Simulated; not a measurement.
# The cluster Nb₂O₂− (doublet): a spread of methods and bases

Aim: run the cluster Nb₂O₂− (doublet) under a spread of inputs, and see what each costs and gives.

Program: an electronic-structure code, Gaussian basis. Level of theory: the settings change from run to run. These are calculated values, not measurements.

2 further runs of the same task are left out: 2 set aside as unsound or not needed. Runs told in other sessions of the task aren't counted.

## Step 1: The relaxed structure

The geometry comes from an earlier relaxation with r2SCAN-D4 in a triple-zeta def2 set; it is a stationary point. Nb takes a core potential in def2 sets; no spin-orbit term is included.

4 atoms, charge -1, spin multiplicity 2.

Atoms are counted from 1 here; the program's logs count them from 0.

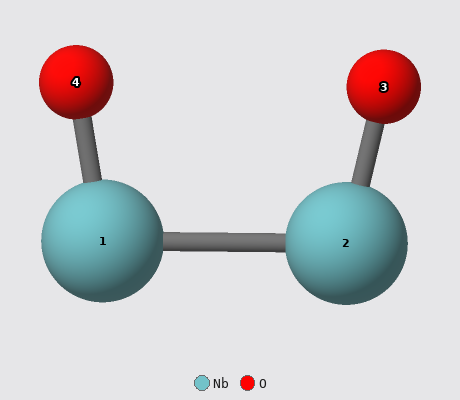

The structure; niobium teal, oxygen red; atoms are numbered from 1 in the order of the file.

## Step 2: SPW92/def2-TZVPD

Set apart from the defaults: multiplicity 4, the search for lower states set to full.

File in.yaml:

```yaml
crystal:
  periodic: [false, false, false]
  atoms:
    - {symbol: Nb, position_ang: [-0.689744, -0.494376, 1.294982]}
    - {symbol: Nb, position_ang: [0.183285, -1.073842, -1.047692]}
    - {symbol: O, position_ang: [0.802223, 0.412054, -1.601053]}
    - {symbol: O, position_ang: [-0.295764, 1.156164, 1.353763]}
basis:
  gaussian: {orbitals: def2-TZVPD}
total_charge: -1
magnetization: {spin_polarized: true, initial_magnetization: 3}
hamiltonian: {xc: {name: SPW92}}
scf: {lower_state_search: full}
output: {forces: true}
```

The run is started by

```sh
> dft run in.yaml --threads 4 --pin off --events-out ev --progress --plain --max-ram 3916MiB
```

What it wrote:

```text
Functional definition: SPW92
  name "SPW92"
  cite "Dirac, Proc. Camb. Phil. Soc. 26, 376 (1930) doi:10.1017/S0305004100016108"
  cite "Slater, Phys. Rev. 81, 385 (1951) doi:10.1103/PhysRev.81.385"
  cite "Perdew & Wang, Phys. Rev. B 45, 13244 (1992) doi:10.1103/PhysRevB.45.13244"
  exchange = slater_x
  correlation = pw_c
1004 factors; their error is unknown
mean field evaluation 1: about -7158.9292 eV, gradient 2.9e1 eV
mean field evaluation 2: about -7091.8478 eV, gradient 1.2e2 eV
mean field evaluation 4: about -7149.0405 eV, gradient 5.0e1 eV
mean field evaluation 8: about -7163.2531 eV, gradient 2.7e0 eV
mean field evaluation 16: about -7163.2787 eV, gradient 9.6e-3 eV
mean field evaluation 32: about -7163.2787 eV, gradient 9.9e-5 eV
mean field evaluation 64: about -7163.2708 eV, gradient 7.8e-1 eV
mean field evaluation 96: about -7162.7606 eV, gradient 2.1e0 eV
mean field evaluation 128: about -7163.0749 eV, gradient 5.2e-1 eV
mean field evaluation 160: about -7154.5727 eV, gradient 1.4e1 eV
mean field evaluation 192: about -7065.3733 eV, gradient 1.3e2 eV
mean field evaluation 224: about -7100.7632 eV, gradient 1.1e2 eV
mean field evaluation 256: about -7163.1643 eV, gradient 1.6e0 eV
mean field evaluation 288: about -7163.2787 eV, gradient 6.9e-3 eV
mean field evaluation 320: about -7122.6230 eV, gradient 3.8e1 eV
mean field evaluation 352: about -7125.9408 eV, gradient 3.4e1 eV
mean field -7163.27867555 eV, -263.2456358817 hartree, gradient 7.7e-6 eV, S^2 3.756314; 16 other end points of the search recorded, 0 dependent functions left out
the calculation of the forces begins
reference -7163.27871260 eV, -263.2456372435 hartree; 23, 20 occupied and 137, 140 virtual orbitals, 1004 factors
Total energy: -7163.27871260 eV, -263.2456372435 hartree
Atom 0 at    -0.689744    -0.494376     1.294982 Å, force    -0.097772    -0.829567    -0.259631 eV/Å
Atom 1 at     0.183285    -1.073842    -1.047692 Å, force    -0.330937    -0.600241     0.409233 eV/Å
Atom 2 at     0.802223     0.412054    -1.601053 Å, force     0.185515     0.657601    -0.041910 eV/Å
Atom 3 at    -0.295764     1.156164     1.353763 Å, force     0.243194     0.772207    -0.107692 eV/Å
Dipole moment:    -0.203304    -0.581466     0.127334 e Å
```

It took 24 s on 4 threads of Arm Neoverse V2, shared host.

Largest force 0.875 eV/Å, ⟨S²⟩ 3.756.

## Step 3: wPBEh/def2-SVPD

File in.yaml:

```yaml
crystal:
  periodic: [false, false, false]
  atoms:
    - {symbol: Nb, position_ang: [-0.689744, -0.494376, 1.294982]}
    - {symbol: Nb, position_ang: [0.183285, -1.073842, -1.047692]}
    - {symbol: O, position_ang: [0.802223, 0.412054, -1.601053]}
    - {symbol: O, position_ang: [-0.295764, 1.156164, 1.353763]}
basis:
  gaussian: {orbitals: def2-SVPD}
total_charge: -1
magnetization: {spin_polarized: true, initial_magnetization: 1}
hamiltonian: {xc: {name: wPBEh}}
scf: {omitted_lower_state_checks: [starts]}
```

Same command.

What it wrote:

```text
Functional definition: wPBEh
  name "wPBEh"
  cite "Heyd, Scuseria & Ernzerhof, J. Chem. Phys. 118, 8207 (2003) doi:10.1063/1.1564060"
  cite "Krukau, Vydrov, Izmaylov & Scuseria, J. Chem. Phys. 125, 224106 (2006) doi:10.1063/1.2404663"
  cite "Heyd & Scuseria, J. Chem. Phys. 120, 7274 (2004) doi:10.1063/1.1668634"
  cite "Ernzerhof & Perdew, J. Chem. Phys. 109, 3313 (1998) doi:10.1063/1.476928"
  cite "Perdew, Burke & Ernzerhof, Phys. Rev. Lett. 77, 3865 (1996) doi:10.1103/PhysRevLett.77.3865"
  parent pbe
  parameter a = 0.25
  parameter omega = 0.11/bohr
  exchange = wpbe_x - a*pbe_x_sr(omega) + a*exact_x_sr(omega)
  correlation = pbe_c
these checks for a lower state are left out or cut short: starts
1014 factors; their error is unknown
100 factors; integrals over basis functions are off by at most 5.5e-6 eV
mean field evaluation 1: about -7182.0736 eV, gradient 3.1e1 eV
mean field evaluation 2: about -7125.2671 eV, gradient 1.2e2 eV
mean field evaluation 4: about -7184.0116 eV, gradient 2.4e1 eV
mean field evaluation 8: about -7187.1486 eV, gradient 1.6e0 eV
mean field evaluation 16: about -7187.2209 eV, gradient 1.1e-1 eV
mean field -7187.33053883 eV, -264.1295255543 hartree, gradient 1.0e-5 eV, S^2 1.472811; 0 other end points of the search recorded, 0 dependent functions left out
reference -7187.33057721 eV, -264.1295269649 hartree; 22, 21 occupied and 92, 93 virtual orbitals, 1014 factors
Total energy: -7187.33057721 eV, -264.1295269649 hartree
Checks for a lower state left out: starts
```

It took 10 s on 4 threads of Arm Neoverse V2, shared host.

⟨S²⟩ 1.473. The spin excess of 0.72 shows a contaminated determinant.

## Step 4: wPBEh/def2-mTZVPP

This run has a point charge of 0.50 e beside it, the search for lower states set to full.

in.yaml: that of step 3 with these lines changed.

```diff
@@ -8,3 +8,3 @@
 basis:
-  gaussian: {orbitals: def2-SVPD}
+  gaussian: {orbitals: def2-mTZVPP, point_charges: [{charge: 0.50, position_ang: [3.559, -0.473, 0.180]}]}
 total_charge: -1
@@ -12,2 +12,3 @@
 hamiltonian: {xc: {name: wPBEh}}
-scf: {omitted_lower_state_checks: [starts]}
+scf: {lower_state_search: full}
+output: {forces: true}
```

The command is unchanged.

What it wrote:

```text
Functional definition: wPBEh
  name "wPBEh"
  cite "Heyd, Scuseria & Ernzerhof, J. Chem. Phys. 118, 8207 (2003) doi:10.1063/1.1564060"
  cite "Krukau, Vydrov, Izmaylov & Scuseria, J. Chem. Phys. 125, 224106 (2006) doi:10.1063/1.2404663"
  cite "Heyd & Scuseria, J. Chem. Phys. 120, 7274 (2004) doi:10.1063/1.1668634"
  cite "Ernzerhof & Perdew, J. Chem. Phys. 109, 3313 (1998) doi:10.1063/1.476928"
  cite "Perdew, Burke & Ernzerhof, Phys. Rev. Lett. 77, 3865 (1996) doi:10.1103/PhysRevLett.77.3865"
  parent pbe
  parameter a = 0.25
  parameter omega = 0.11/bohr
  exchange = wpbe_x - a*pbe_x_sr(omega) + a*exact_x_sr(omega)
  correlation = pbe_c
1190 factors; integrals over basis functions are off by at most 3.1e-4 eV
97 factors; integrals over basis functions are off by at most 1.8e-5 eV
mean field evaluation 1: about -7188.5776 eV, gradient 3.3e1 eV
mean field evaluation 2: about -7188.5775 eV, gradient 3.2e1 eV
mean field evaluation 4: about -7188.9877 eV, gradient 2.8e1 eV
mean field evaluation 8: about -7193.9263 eV, gradient 3.6e0 eV
mean field evaluation 16: about -7194.0527 eV, gradient 2.2e-1 eV
mean field evaluation 32: about -7194.1357 eV, gradient 9.8e-6 eV
mean field evaluation 64: about -7106.7985 eV, gradient 1.3e2 eV
mean field evaluation 96: about -7194.0739 eV, gradient 4.1e-1 eV
mean field evaluation 128: about -7193.4895 eV, gradient 7.0e0 eV
mean field evaluation 160: about -7194.0386 eV, gradient 8.2e-1 eV
mean field evaluation 192: about -7193.8986 eV, gradient 4.0e0 eV
mean field evaluation 224: about -7192.6010 eV, gradient 2.1e0 eV
mean field evaluation 256: about -7194.0893 eV, gradient 7.0e-1 eV
mean field evaluation 288: about -7107.0043 eV, gradient 1.2e2 eV
mean field evaluation 320: about -7194.1165 eV, gradient 8.9e-2 eV
mean field evaluation 352: about -7194.1203 eV, gradient 8.1e-5 eV
mean field evaluation 384: about -7194.1171 eV, gradient 5.4e-2 eV
mean field evaluation 416: about -7193.6249 eV, gradient 3.6e0 eV
mean field -7194.13570180 eV, -264.3796106808 hartree, gradient 4.7e-6 eV, S^2 1.343788; 20 other end points of the search recorded, 0 dependent functions left out
the calculation of the forces begins
reference -7194.13574852 eV, -264.3796123979 hartree; 22, 21 occupied and 92, 93 virtual orbitals, 1190 factors
Total energy: -7194.13574852 eV, -264.3796123979 hartree
Atom 0 at    -0.689744    -0.494376     1.294982 Å, force    -0.084342    -0.039476     0.399399 eV/Å
Atom 1 at     0.183285    -1.073842    -1.047692 Å, force     0.551698    -0.217375    -0.303917 eV/Å
Atom 2 at     0.802223     0.412054    -1.601053 Å, force     0.050962     0.126856     0.011603 eV/Å
Atom 3 at    -0.295764     1.156164     1.353763 Å, force     0.055093     0.193688     0.024505 eV/Å
Dipole moment:    -1.055551    -0.460277     0.121187 e Å
```

It took 50 s on 4 threads of Arm Neoverse V2, shared host.

Largest force 0.666 eV/Å, ⟨S²⟩ 1.344. The spin excess of 0.59 shows a contaminated determinant.

## Step 5: BLYP/def2-TZVP

Options: restricted open-shell orbitals, atoms shaken by 0.03 Å, density fitting with def2-universal-jkfit, D3(BJ) with three-body dispersion.

File in.yaml:

```yaml
crystal:
  periodic: [false, false, false]
  atoms:
    - {symbol: Nb, position_ang: [-0.776200, -0.496725, 1.284489]}
    - {symbol: Nb, position_ang: [0.227264, -1.100073, -1.079437]}
    - {symbol: O, position_ang: [0.781058, 0.362496, -1.574530]}
    - {symbol: O, position_ang: [-0.282356, 1.133827, 1.378961]}
basis:
  gaussian: {orbitals: def2-TZVP, fitting: {mean_field: def2-universal-jkfit}}
total_charge: -1
magnetization: {spin_polarized: false, initial_magnetization: 1}
hamiltonian: {xc: {name: BLYP}, dispersion: d3bjatm}
output: {forces: true}
```

Launched as before.

What it wrote:

```text
Functional definition: BLYP
  name "BLYP"
  cite "Becke, Phys. Rev. A 38, 3098 (1988) doi:10.1103/PhysRevA.38.3098"
  cite "Lee, Yang & Parr, Phys. Rev. B 37, 785 (1988) doi:10.1103/PhysRevB.37.785"
  parameter beta = 0.0042
  parameter a = 0.04918
  parameter b = 0.132
  parameter c = 0.2533
  parameter d = 0.349
  exchange = b88_x(beta = beta)
  correlation = lyp_c(a = a, b = b, c = c, d = d)
664 factors; integrals over basis functions are off by at most 9.3e-1 eV
mean field evaluation 1: about -7191.0642 eV, gradient 4.7e1 eV
mean field evaluation 2: about -7191.0645 eV, gradient 4.7e1 eV
mean field evaluation 4: about -7192.2156 eV, gradient 3.8e1 eV
mean field evaluation 8: about -7196.1861 eV, gradient 1.6e1 eV
mean field evaluation 16: about -7196.8085 eV, gradient 2.6e-2 eV
mean field evaluation 32: about -7195.9645 eV, gradient 6.0e0 eV
mean field evaluation 64: about -7196.1356 eV, gradient 5.3e0 eV
mean field evaluation 96: about -7196.0271 eV, gradient 3.2e0 eV
mean field evaluation 128: about -7185.5656 eV, gradient 4.4e1 eV
mean field -7196.80855926 eV, -264.4778363807 hartree, gradient 2.4e-5 eV, S^2 0.750000; 12 other end points of the search recorded, 0 dependent functions left out
the calculation of the forces begins
reference -7196.80884951 eV, -264.4778470474 hartree; 22, 21 occupied and 120, 121 virtual orbitals, 664 factors
Total energy: -7197.12376398 eV, -264.4894199404 hartree
Atom 0 at    -0.776200    -0.496725     1.284489 Å, force     0.246757    -0.713456    -0.768266 eV/Å
Atom 1 at     0.227264    -1.100073    -1.079437 Å, force    -1.837511    -3.725012     1.941897 eV/Å
Atom 2 at     0.781058     0.362496    -1.574530 Å, force     1.507659     3.841935    -1.248684 eV/Å
Atom 3 at    -0.282356     1.133827     1.378961 Å, force     0.083095     0.596533     0.075054 eV/Å
Dipole moment:    -0.080419    -0.300641    -0.011086 e Å
```

Wall time 16 s (4 threads of Arm Neoverse V2, shared host).

Largest force 4.585 eV/Å.

## Step 6: The runs in one table

| level | charge | multiplicity | geometry | functions | energy (eV) | time |
| --- | --- | --- | --- | --- | --- | --- |
| SPW92/def2-TZVPD | -1 | 4 | relaxed | 160 | -7163.279 | 24 s |
| wPBEh/def2-SVPD | -1 | 2 | relaxed | 114 | -7187.331 | 10 s |
| wPBEh/def2-mTZVPP | -1 | 2 | relaxed, point charge | 114 | -7194.136 | 50 s |
| BLYP/def2-TZVP | -1 | 2 | shaken | 142 | -7197.124 | 16 s |

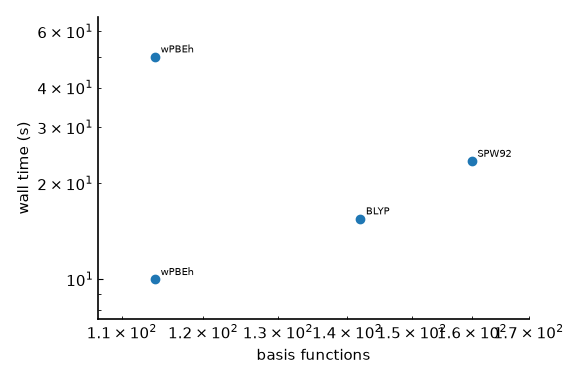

Wall time against the number of basis functions (shared host).

## Step 7: Outcome

```
quantity                    value
    runs                        4
quickest    wPBEh/def2-SVPD, 10 s
 slowest  wPBEh/def2-mTZVPP, 50 s
```

What this shows: The runs differ in state or geometry as well as level, so their energies can't be set against each other. Run time spans a factor of 5, from wPBEh/def2-SVPD to wPBEh/def2-mTZVPP. The jobs differ in tasks and options as well as level.
